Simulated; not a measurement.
# Ta (Im-3m) as a conductor: channels at the Fermi level

Wanted: the ballistic conductance of Ta (Im-3m) along low-index directions, as a figure of merit for narrow wires.

Program: an electronic-structure code. Level of theory: plane-wave DFT, RPBE, PAW files; ballistic transport by layer matching (Landauer), zero bias. Results are calculated unless marked as measured.

### Step 1. Starting point

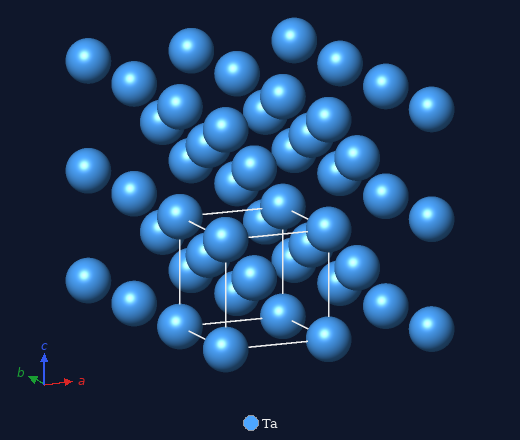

Start, viewed slightly off an axis; tantalum blue. 2×3×2 cells are drawn. This picture shows the conventional cell, with its axes. Some periodic images of atoms are drawn too.

### Step 2. Ground state

A single point of the primitive cell comes first: the pressure and the density of states show where the cell and the Fermi level stand, and the states by energy give velocity sums over the whole Fermi surface.

Contents of input.yaml:

```yaml
crystal:
  lattice:
    - [-1.65128, 1.65128, 1.65128]
    - [1.65128, -1.65128, 1.65128]
    - [1.65128, 1.65128, -1.65128]
  atoms:
    - { symbol: Ta, position: [0.0, 0.0, 0.0] }
hamiltonian:
  xc: rpbe
scf:
  occupations: { method: fermi_dirac, width: 0.05 }
kpoints:
  mp_grid: { grid: [17, 17, 17] }
output:
  states_by_energy: { minimum_broadening: 0.025 }
  dos: { projected: false, e_range: [-8, 6], de: 0.05 }
  forces: true
  stress: true
```

On the command line:

```
> dft run input.yaml --threads 2 --pin off --max-ram 4096MiB --backend cpu --events-out ev --progress --plain --runs-dir out
```

Numbers of over 12 decimals in the logs are rounded to 6 here.

The log of the run:

```text
Engine: dft, aarch64-unknown-linux-gnu
Pseudopotentials: kind: paw
Pseudopotential: Ta, paw, valence charge 13, recommended cutoff 420 eV (normal), Ta.paw
Functional definition: RPBE
  parameter kappa = 0.804
  parameter beta = 0.066725
  exchange = rpbe_x(kappa = kappa, mu = beta*pi^2/3)
  correlation = pbe_c(beta = beta)
Crystal: 1 atoms, lattice volume = 18.010 Å³
Basis set: ecut = 420 eV, 369 PW (Γ), exchange–correlation on 40×40×40 points (8 copies of the dense FFT grid, shifted against one another)
Bands: 11, of which v1, the nominal top of the filled ones, is band 7 counted from 1 (6 counted from 0)
Symmetry: 48 space group operations
Space group: Im-3m (ITA 229), of the structure as read, at distance tolerance 2.6e-5 Å
k-points: 165 of 4913
Non-local potential: Ta, projectors of the file, l = 0: 3, l = 1: 2, l = 2: 2, l = 3: 1
PAW form: soft (Blöchl's): semilocal exchange-correlation on the pseudo side does not see the compensation charge
PAW frozen core: Ta, regenerated for the run's functional, and the local potential with it (the file was generated under x = pbe(κ = 0.804, μ = 0.219515), c = pbe(β = 0.066725))
PAW one-centre angular grid: Ta, 590 points (default); XC on 64 Gauss nodes
Initial density: superposition of atomic densities (neutral atoms: chi_scale 0, normalization atom), corrected by the library's trained network
Initial wavefunctions: pseudopotential atomic-orbital guess
Functional: x = rpbe, c = pbe(β = 0.066725)
SCF iter   1: F=—  HF=-9944.797849 eV  |F-HF|=—  |Δ(HF+E_count)|=         —  Δρ=2.75e-3  dr2=4.37e-4  ethr=1.77e-3  ⟨swp⟩=5.8  Hψ=10493  notcnv=0
preconditioner: auto → none  [metal: Δε(μ)=0.013 eV  Ē_g=8.329 eV  σ=0.050 eV  W_gap=0.07  n_scr=0 (ndim 8)  ℏωp=19.6 eV  f_vac=0.000  D(μ)=1.32/eV (n_scr^D=12)]
SCF iter   2: F=—  HF=-9944.797943 eV  |F-HF|=—  |Δ(HF+E_count)|=   9.38e-5  Δρ=1.41e-3  dr2=1.26e-4  ethr=3.36e-6  ⟨swp⟩=2.6  Hψ=4000  notcnv=0
SCF iter   3: F=—  HF=-9944.798073 eV  |F-HF|=—  |Δ(HF+E_count)|=   1.30e-4  Δρ=1.78e-4  dr2=1.65e-6  ethr=9.67e-7  ⟨swp⟩=2.0  Hψ=2861  notcnv=0
SCF iter   4: F=—  HF=-9944.798077 eV  |F-HF|=—  |Δ(HF+E_count)|=   3.68e-6  Δρ=6.28e-5  dr2=1.79e-7  ethr=1.27e-8  ⟨swp⟩=1.0  Hψ=1797  notcnv=0
iter 5 did not close the SCF: its close was put off for the readings that it lacked (scf_convergence_deferred on its scf_iter line)
SCF iter   5: F=-9944.798077 eV  HF=-9944.798077 eV  |F-HF|=8.01e-9  |Δ(HF+E_count)|=   4.62e-8  Δρ=1.54e-5  dr2=1.36e-8  ethr=1.38e-9  ⟨swp⟩=2.3  Hψ=2706  notcnv=0
SCF iter   6: F=-9944.798077 eV  HF=-9944.798077 eV  |F-HF|=1.91e-10  |Δ(HF+E_count)|=   5.81e-9  Δρ=2.38e-6  dr2=3.45e-10  ethr=1.05e-10  ⟨swp⟩=2.2  Hψ=5873  notcnv=0
SCF 1 converged in 6 iterations: F = -9944.798077 eV  dr2 = 3.45e-10
  greatest PAW one-centre occupation: 0.999 electrons in one spin orbital (limit 2), on the Ta atom at site 0 (counted from 0), in its partial waves of l = 0
NSCF: frozen V_eff on 8 k-points
SCF converged after 6 iterations
Free energy (F): -9944.798077 eV
Harris-Foulkes:  -9944.798077 eV  (|F-HF|=1.91e-10)
Internal energy: -9944.787292 eV  (E = F + TS)
E sigma→0 (E₀):  -9944.792684 eV
Entropy (-TS):   -0.010785 eV (-10.785 meV/atom)
Fermi energy:    18.737895 eV
--- Per-component energies (eV) ---
  E_band       = -102.310579
  E_kinetic    = 366.353567
  E_local      = -546.596228  (includes V_loc(G=0)·N_el)
  E_nonlocal   = 14.008556
  E_hartree    = 190.119548
  E_xc         = -218.905395
  E_vxc        = -204.108965  (∫ρ·V_xc dr)
  E_paw        = -8408.928231  (= ΣΔE_a)
  E_vpaw       = -112.206499  (= ΣTr[D̂ρ^β])
  E_aug_tail   = 0.000162  (compensation charges beyond the density's cutoff)
  E_ewald      = -1340.811443
  E_core_change = -0.027827  (= ΣΔE_core)
  E_smearing   = -0.010785  (= −TS)
  E_closure    = -0.000000  (closes the sum)
  Σ components = -9944.798077   (vs F -9944.798077, Δ=0.00e0)
--- Forces (eV/Å), atoms counted from 1 ---
  atom   1  Ta     0.00000000     0.00000000    -0.00000000
  max |Σ_I F_I| component: 4.93e-32 eV/Å
--- Stress (GPa, compression-positive) ---
        6.518959       0.000000      -0.000000
        0.000000       6.518959      -0.000000
        0.000000       0.000000       6.518959
  P = ⅓ Tr σ = 6.5190 GPa (65.190 kbar)
--- Band table (eV; the first three rows and the last of 165) ---
  k-point 0: bands = [... 3 lower, -14.3158, 10.8316, 19.4853, 19.4853, 19.4853, 22.7656, 22.7656, 33.3340]
  k-point 1: bands = [... 3 lower, -14.3160, 10.9856, 19.3837, 19.4561, 19.6370, 22.5979, 22.7655, 33.4741]
  k-point 2: bands = [... 3 lower, -14.3167, 11.4298, 19.1068, 19.3294, 20.0868, 22.2639, 22.7748, 33.8202]
  k-point 164: bands = [... 3 lower, -15.1258, 14.9757, 14.9940, 25.0466, 25.0466, 25.5031, 27.0604, 27.9477]
```

Run time: 72 s. Hardware: 2 threads of Arm Neoverse V1, shared host; peak memory 0.81 GiB; 2.3 min of CPU time.

In the SCF lines HF is the Harris–Foulkes energy and dr2 the Hartree energy of the density residual, in eV; the loop may stop once dr2 is under the threshold and the program's other checks hold. Hψ counts applications of the Hamiltonian.

This step gave:

```yaml
free_energy: -9944.7981 eV
energy_at_zero_smearing: -9944.7927 eV
fermi_energy: 18.74 eV
pressure: 6.519 GPa
```

The density of states has structure finer than the step of the table below, so its rows give means over 0.5 eV, whole bins alone (the curve runs from -8 to 4.6 eV). Peaks (eV: height): -2.90: 1.25, -1.40: 2.90, -0.25: 2.17, 3.90: 1.28.

Cut short of the highest computed levels, where the bands run out. The density of states by energy, zero at the Fermi level; means over each step:

```csv
energy (eV),density of states (states/eV a cell)
-7.5,0.0370
-7.0,0.0634
-6.5,0.0879
-6.0,0.115
-5.5,0.151
-5.0,0.205
-4.5,0.382
-4.0,0.638
-3.5,0.777
-3.0,1.08
-2.5,0.679
-2.0,0.363
-1.5,1.64
-1.0,1.43
-0.5,1.54
0.0,1.44
0.5,0.775
1.0,0.310
1.5,0.276
2.0,0.547
2.5,0.742
3.0,0.876
3.5,1.10
4.0,1.13
```

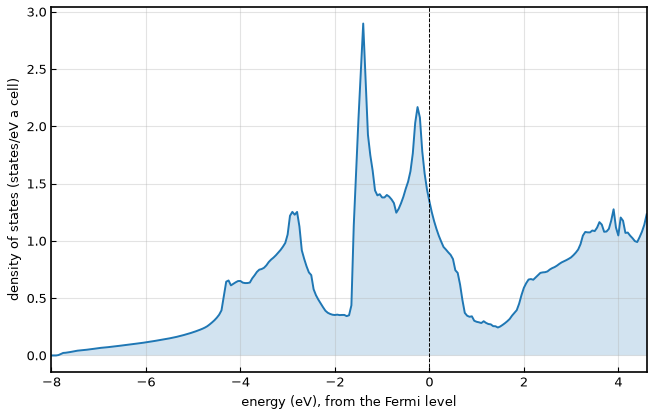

Density of states, plotted against energy.

The pressure of 6.5 GPa shows that this functional would expand the cell, by an amount that the stiffness sets; the lattice is kept as given.

### Step 3. Current along the normal of (100)

System of this step: Ta. It takes space group Im-3m (No. 229, cubic). Conventional cell: a = 3.303 Å, b = 3.303 Å, c = 3.303 Å, α = 90.00°, β = 90.00°, γ = 90.00°. Ta has 8 Ta at 2.86 Å nearest. built on the (1 0 0) plane.

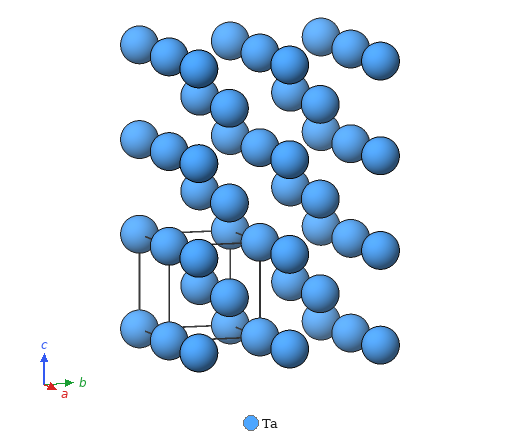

The cell of this step (tantalum blue). 2×2×3 cells are drawn. Some periodic images of atoms are drawn too.

Contents of input.yaml:

```yaml
crystal:
  lattice:
    - [3.30256, 0.0, 0.0]
    - [0.0, 3.30256, 0.0]
    - [0.0, 0.0, 3.30256]
  atoms:
    - { symbol: Ta, position: [0.0, 0.0, 0.0] }
    - { symbol: Ta, position: [0.5, 0.5, 0.5] }
hamiltonian:
  xc: rpbe
scf:
  occupations: { method: fermi_dirac, width: 0.05 }
kpoints:
  mp_grid: { grid: [12, 12, 12] }
output:
  transmission:
    leads: [[0, 0]]
    kmesh: [26, 26]
    e_range: [-0.27, 0.27]
    de: 0.036
```

The log of the run:

```text
[...]
Crystal: 2 atoms, lattice volume = 36.021 Å³
Basis set: ecut = 420 eV, 739 PW (Γ)
Bands: 17, of which v1, the nominal top of the filled ones, is band 13 counted from 1 (12 counted from 0)
Symmetry: 96 space group operations
[...]
k-points: 84 of 1728
[...]
SCF iter   1: F=—  HF=-19889.591330 eV  |F-HF|=—  |Δ(HF+E_count)|=         —  Δρ=2.73e-3  dr2=8.20e-4  ethr=1.77e-3  ⟨swp⟩=5.4  Hψ=6371  notcnv=0
[...]
SCF iter   6: F=-19889.592553 eV  HF=-19889.592553 eV  |F-HF|=1.82e-11  |Δ(HF+E_count)|=   4.28e-8  Δρ=3.90e-7  dr2=1.15e-11  ethr=1.40e-10  ⟨swp⟩=1.0  Hψ=4288  notcnv=0
SCF 1 converged in 6 iterations: F = -19889.592553 eV  dr2 = 1.15e-11
[...]
transmission: 55 of 525 steps passed
transmission: 105 of 525 steps passed
[...]
transmission: 525 of 525 steps passed
SCF converged after 6 iterations
Free energy (F): -19889.592553 eV
[...]
Internal energy: -19889.569885 eV  (E = F + TS)
E sigma→0 (E₀):  -19889.581219 eV
Entropy (-TS):   -0.022668 eV (-11.334 meV/atom)
Fermi energy:    18.726792 eV
[...]
--- Band table (eV; the first three rows and the last of 84) ---
  k-point 0: bands = [... 9 lower, 14.9345, 14.9345, 19.4864, 19.4864, 19.4864, 22.7666, 22.7666, 25.5868]
  k-point 1: bands = [... 9 lower, 15.0178, 15.0531, 19.4627, 19.4627, 19.5600, 22.4985, 22.8566, 24.6813]
  k-point 2: bands = [... 9 lower, 15.2667, 15.3694, 19.4125, 19.4125, 19.7794, 21.7913, 23.1105, 23.4088]
  k-point 83: bands = [... 9 lower, 17.4976, 17.4976, 17.4976, 17.4976, 17.4976, 23.8595, 23.8595, 23.8595]
--- Transmission ---
  basis      : 97 plane waves across, 5 finite elements along
  points     : 105, standing for a mesh of 26 x 26
  filling    : by the input's occupations and mesh, since the crystals that have channels conduct as metals do. If one of these is a semiconductor, that mesh has misplaced its level
  energies   : 16 from -0.270000 to 0.270000 eV about the Fermi level, 0.036000 eV apart; the leads are filled to 0.000000 eV, and channels, transmission and decay are at 0.018000 eV
  crystal 0  : Ta2, at the sites [0, 0], period 3.3026 Å: whole cells are its period
    offset         : up to 0.0000 Å between an atom of the period and one for which it stands
    filled         : 0.9 meV under the level at which it is neutral
    channels       : 2.513314e0 a spin
    conductance    : 1.8021e15 S/m² at 300 K; may be off by some 0.0 % by where its bands' edges are placed, 3.0 % from the k-mesh, 0.1 % from the distance to neutral
    slowest decay  : 0.0799 /Å at (0.4231, 0.2692)
```

The job ended after 88 s (2 threads; peak memory 0.32 GiB).

Numbers from this step:

```yaml
free_energy: -19889.5926 eV
energy_at_zero_smearing: -19889.5812 eV
fermi_energy: 18.73 eV
cell_area: 10.91 Å²
ballistic_conductance_of_the_lead: 1.80e15 S/m²
estimated_errors_of_the_lead_s_conductance: 0, 3, 0.1 % (band edges, k-mesh, distance from neutral)
lead_conductance_per_cell: 2.537 G₀
```

Per spin. The open channels, zone mean, lead by energy, zero at the Fermi level:

```csv
energy (eV),"open channels, zone mean, lead"
-0.270,3.18
-0.234,3.00
-0.198,3.00
-0.162,2.83
-0.126,2.81
-0.090,2.76
-0.054,2.63
-0.018,2.57
0.018,2.51
0.054,2.47
0.090,2.34
0.126,2.29
0.162,2.25
0.198,2.20
0.234,2.13
0.270,2.04
```

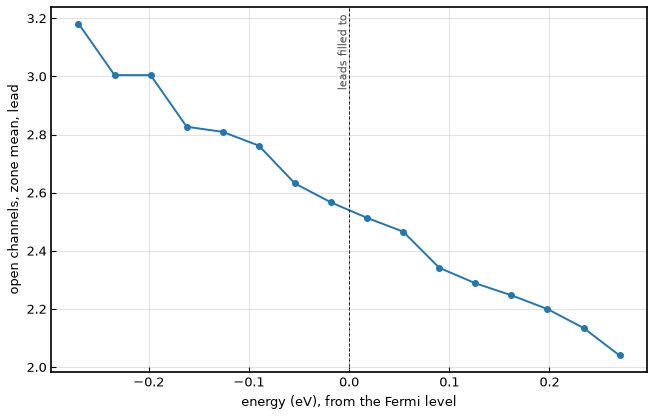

Open channels, zone mean, lead against energy.

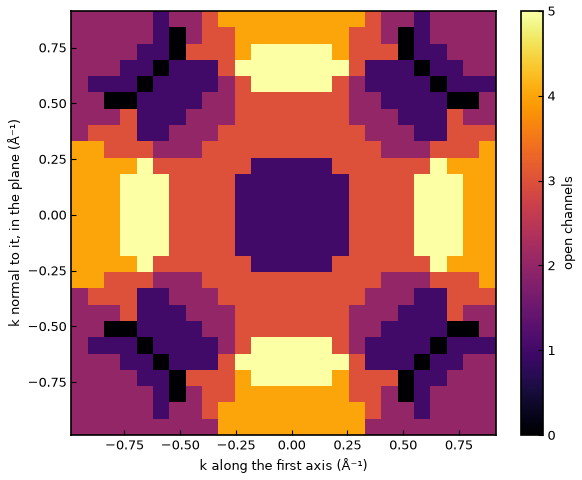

Open channels over k1 and k2. At -0.0180 eV from the Fermi level (the log's summary may quote the solved energy on the other side of it).

K parallel (0, 0); listed up to 1.5 Å⁻¹. Im kz of the slowest decaying states against energy, zero at the Fermi level:

```csv
energy (eV),decay 1 (Å⁻¹),decay 2 (Å⁻¹),decay 3 (Å⁻¹),decay 4 (Å⁻¹)
-0.270,0.367,0.574,0.586,0.971
-0.234,0.368,0.566,0.575,0.967
-0.198,0.369,0.557,0.565,0.964
-0.162,0.370,0.548,0.555,0.960
-0.126,0.371,0.538,0.544,0.956
-0.090,0.372,0.529,0.533,0.952
-0.054,0.372,0.519,0.522,0.948
-0.018,0.373,0.509,0.510,0.945
0.018,0.374,0.498,0.498,0.941
0.054,0.374,0.486,0.487,0.937
0.090,0.375,0.474,0.476,0.933
0.126,0.376,0.461,0.464,0.929
0.162,0.376,0.448,0.451,0.925
0.198,0.377,0.435,0.438,0.921
0.234,0.377,0.421,0.425,0.917
0.270,0.378,0.406,0.410,0.913
```

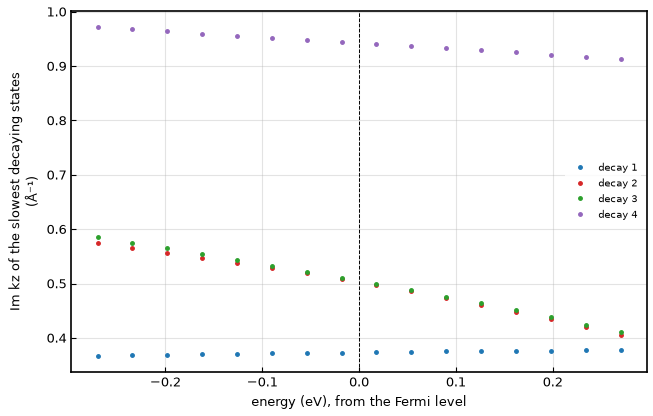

Im kz of the slowest decaying states against energy.

The program's largest error estimate for it is 3 %, from the k-mesh.

By hand: G/A = G0 N/A = 7.748×10⁻⁵ S × 2.537 / 10.91×10⁻²⁰ m² = 1.80×10¹⁵ S/m², with N the thermal mean of the channels per spin.

### Step 4. Current along the normal of (110)

The cell is set up so that its first two vectors span the (110) plane. A perfect crystal passes every channel, so the count of right-moving states at the Fermi level is the result.

This run holds the same structure in another cell (a 3.303 → 2.860 Å, b 3.303 → 2.860 Å, c 3.303 → 4.671 Å, γ 90.0 → 109.5°).

Contents of input.yaml:

```yaml
crystal:
  lattice:
    - [2.8601008575, 0.0, 0.0]
    - [-0.9533669525, 2.6965289483, 0.0]
    - [0.0, 0.0, 4.6705251426]
  atoms:
    - { symbol: Ta, position: [0.0, 0.0, 0.0] }
    - { symbol: Ta, position: [0.5, 0.5, 0.5] }
hamiltonian:
  xc: rpbe
scf:
  occupations: { method: fermi_dirac, width: 0.05 }
kpoints:
  mp_grid: { grid: [15, 15, 9] }
output:
  transmission:
    leads: [[0, 0]]
    kmesh: [30, 30]
    e_range: [-0.27, 0.27]
    de: 0.036
```

The log of the run:

```text
[...]
Crystal: 2 atoms, lattice volume = 36.021 Å³
Basis set: ecut = 420 eV, 709 PW (Γ)
Bands: 17, of which v1, the nominal top of the filled ones, is band 13 counted from 1 (12 counted from 0)
Symmetry: 16 space group operations
[...]
k-points: 320 of 2025
[...]
SCF iter   1: F=—  HF=-19889.591865 eV  |F-HF|=—  |Δ(HF+E_count)|=         —  Δρ=2.83e-3  dr2=9.80e-4  ethr=1.77e-3  ⟨swp⟩=5.4  Hψ=24035  notcnv=0
[...]
SCF iter   6: F=-19889.592955 eV  HF=-19889.592955 eV  |F-HF|=1.82e-11  |Δ(HF+E_count)|=   5.10e-8  Δρ=5.54e-7  dr2=4.25e-11  ethr=2.67e-10  ⟨swp⟩=1.0  Hψ=16320  notcnv=0
SCF 1 converged in 6 iterations: F = -19889.592955 eV  dr2 = 4.25e-11
[...]
transmission: 200 of 1928 steps passed
transmission: 392 of 1928 steps passed
[...]
transmission: 1928 of 1928 steps passed
SCF converged after 6 iterations
Free energy (F): -19889.592955 eV
[...]
Internal energy: -19889.571012 eV  (E = F + TS)
E sigma→0 (E₀):  -19889.581984 eV
Entropy (-TS):   -0.021943 eV (-10.971 meV/atom)
Fermi energy:    18.732156 eV
[...]
--- Band table (eV; the first three rows and the last of 320) ---
  k-point 0: bands = [... 9 lower, 14.3649, 17.2016, 19.4836, 19.4848, 19.4860, 20.2849, 22.6503, 22.7651]
  k-point 1: bands = [... 9 lower, 14.3580, 17.2558, 19.3927, 19.4592, 19.6214, 19.9488, 22.6138, 22.7039]
  k-point 2: bands = [... 9 lower, 14.2880, 17.4155, 19.1426, 19.2686, 19.3505, 20.0232, 22.2983, 22.6956]
  k-point 319: bands = [... 9 lower, 15.8053, 16.4428, 17.2101, 19.3405, 20.4468, 20.4565, 20.7657, 25.7737]
--- Transmission ---
  basis      : 67 plane waves across, 8 finite elements along
  points     : 241, standing for a mesh of 30 x 30
[...]
crystal 0  : Ta2, at the sites [0, 0], period 4.6705 Å: whole cells are its period
[...]
filled         : 5.3 meV over the level at which it is neutral
    channels       : 1.736667e0 a spin
[...]
slowest decay  : 0.0452 /Å at (-0.3333, 0.1333)
```

The job ended after 3.4 min (2 threads; peak memory 0.41 GiB).

This step gave:

* free energy: -19889.5930 eV
* energy at zero smearing: -19889.5820 eV
* cell area: 7.712 Å²
* ballistic conductance of the lead: 1.75e15 S/m²
* estimated errors of the lead's conductance: 0, 3.7, 0.4 % (band edges, k-mesh, distance from neutral)
* lead conductance per cell: 1.741 G₀

Per spin. The open channels, zone mean, lead by energy, zero at the Fermi level:

```csv
energy (eV),"open channels, zone mean, lead"
-0.270,2.10
-0.234,2.06
-0.198,2.02
-0.162,1.96
-0.126,1.89
-0.090,1.83
-0.054,1.80
-0.018,1.75
0.018,1.74
0.054,1.66
0.090,1.63
0.126,1.58
0.162,1.52
0.198,1.49
0.234,1.44
0.270,1.40
```

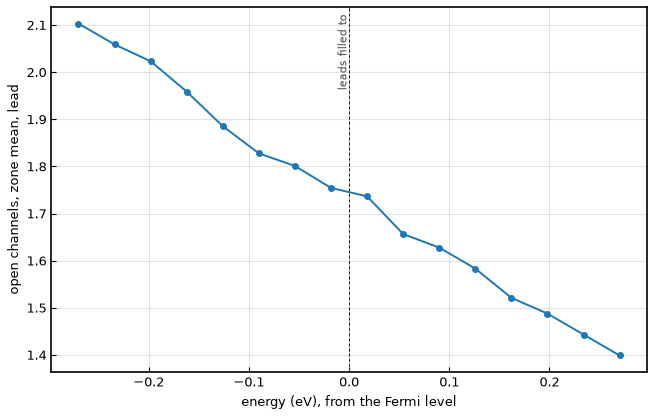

Open channels, zone mean, lead against energy.

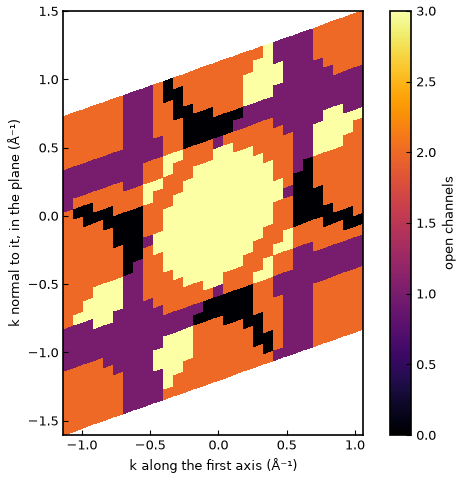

Open channels over k1 and k2. At -0.0180 eV from the Fermi level (the log's summary may quote the solved energy on the other side of it).

K parallel (0, 0); listed up to 1.5 Å⁻¹. The Im kz of the slowest decaying states by energy, zero at the Fermi level:

```csv
energy (eV),decay 1 (Å⁻¹),decay 2 (Å⁻¹),decay 3 (Å⁻¹),decay 4 (Å⁻¹)
-0.270,0.113,0.407,0.800,1.19
-0.234,0.0940,0.400,0.792,1.19
-0.198,0.0698,0.392,0.784,1.18
-0.162,0.0284,0.385,0.776,1.18
-0.126,0.378,0.768,1.18,-
-0.090,0.370,0.759,1.17,-
-0.054,0.362,0.750,1.17,-
-0.018,0.354,0.741,1.17,-
0.018,0.346,0.732,1.16,-
0.054,0.337,0.723,1.16,-
0.090,0.329,0.713,1.16,-
0.126,0.320,0.704,1.15,-
0.162,0.310,0.694,1.15,-
0.198,0.301,0.683,1.14,-
0.234,0.291,0.672,1.14,-
0.270,0.281,0.661,1.14,-
```

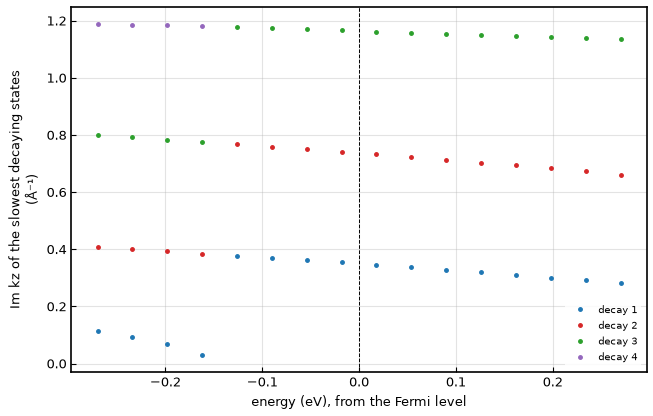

Im kz of the slowest decaying states against energy.

The ballistic conductance of the lead is 1.7e15 S/m², 2.9 % under the 1.8e15 S/m² of the last finished run, within the error estimates, leads' steps apart, of 3 and 3.7 %.

(Continued in part 2 of 2.)

[Logs are printed without paths, hosts, clocks, repeated set-up lines and the standing remarks that a program may print on its own settings, such as how far it seeks lower states.]

[Hosts, paths, dates, database ids (printed as entryN), source tags and the programs' standing remarks are cut or masked in the printed files.]
